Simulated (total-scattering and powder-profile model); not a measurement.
# ZnS: the same G(r) from short and from long data

ZnS (space group P6₃mc, No. 186); a = 3.823 Å and c = 12.520 Å. G(r) was computed from the structure for neutrons, with the data cut at Q = 8, 12 and 40 Å⁻¹.

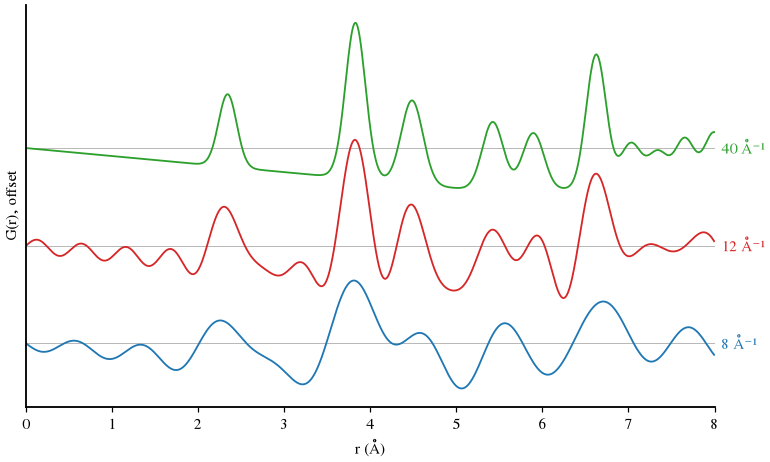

Two distances can be told apart only if they differ by about π/Q_max, which is 0.39 Å at 8 Å⁻¹ and 0.08 Å at 40 Å⁻¹. Thermal motion sets another limit: the pairs at the first distance alone give a peak about 0.25 Å wide, however far the data go. The cut also leaves ripples around every peak, with a period of about 2π/Q_max, 0.79 Å in the lowest curve. They are no distances, though they look like small peaks. This is not the usual form of ZnS, which has the space group F4̄3m.
